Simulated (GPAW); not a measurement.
**YHSe: density, localisation and related maps**

```
Y Se H
1.0
     3.84093    0.00000    0.00000
    -1.92047    3.32634    0.00000
     0.00000    0.00000    3.91555
Y Se H
1 1 1
Direct
  0.00000 0.00000 0.00000
  0.66667 0.33333 0.50000
  0.33333 0.66667 0.00000
```

Space group P-6m2; a structure from a database of computed crystals, not necessarily the ambient phase.

Level of theory: Kohn-Sham DFT of a periodic cell, PBE, GPAW PAW data sets (gpaw-data 1.2.1) in GPAW 26.7.0.

The density is the valence pseudo-density of a PAW calculation; it isn't the true density close to the nuclei.

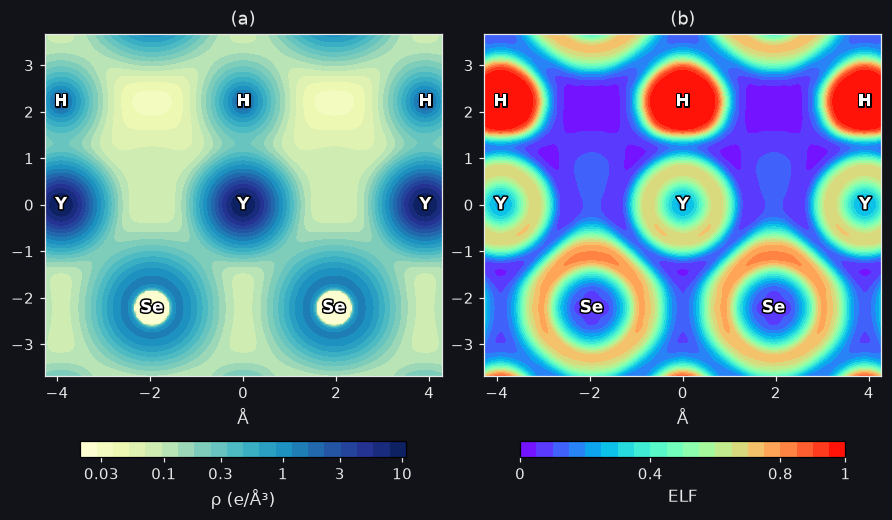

Figure 1. (a) valence charge density (pseudo); (b) ELF on the (110) plane of the conventional cell.

Q: What do the fields say about this system?

A:
- Atoms in the plane: Y, Se and H.
- Y–H (2.22 Å): the density is about 0.36 e/Å³ at the midpoint; the ELF climbs to about 1 towards the hydrogen.
- Y–Se (2.96 Å): ρ is about 0.22 e/Å³ halfway; the ELF is about 0.30 at the midpoint and 0.15 at its lowest between the atoms; a closed-shell, largely ionic contact.
- Between the atoms the lowest density in this plane is 0.03 e/Å³.
- The features right at Y lie inside the PAW spheres, where the map follows smoothed inner orbitals and isn't to be read closely.

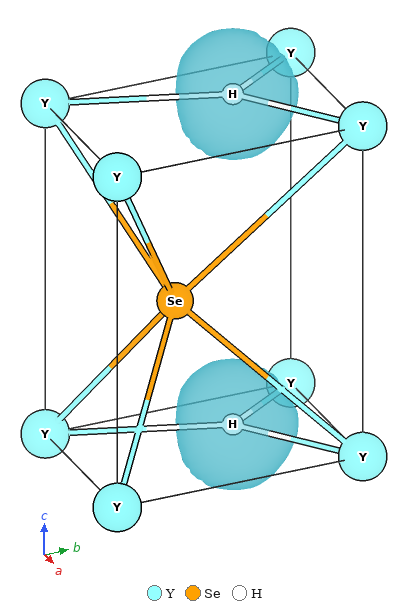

Figure 2. Isosurface of the electron localisation function at 0.85 (cyan), seen slightly off an axis. Only the valence region is drawn (cores and ρ < 0.01 e/Å³ removed). Sticks mark near contacts.

Q: What do the ELF domains correspond to?

A: At this value the surface marks out one region around a hydrogen nucleus, counted in one cell of 3 atoms. Regions shared between cells count once.

Q: Does the calculation make it a metal, or give it a gap?

A: It is gapped, with a Kohn–Sham gap of 1.5 eV on the k-point mesh (the band edges may lie off the mesh, which would make the gap smaller).

Time and hardware: the GPAW run behind this (3 atoms in its input) took 8.6 s (wall time) on one thread of Arm Neoverse V1. The host was shared with other jobs, which can slow a run.
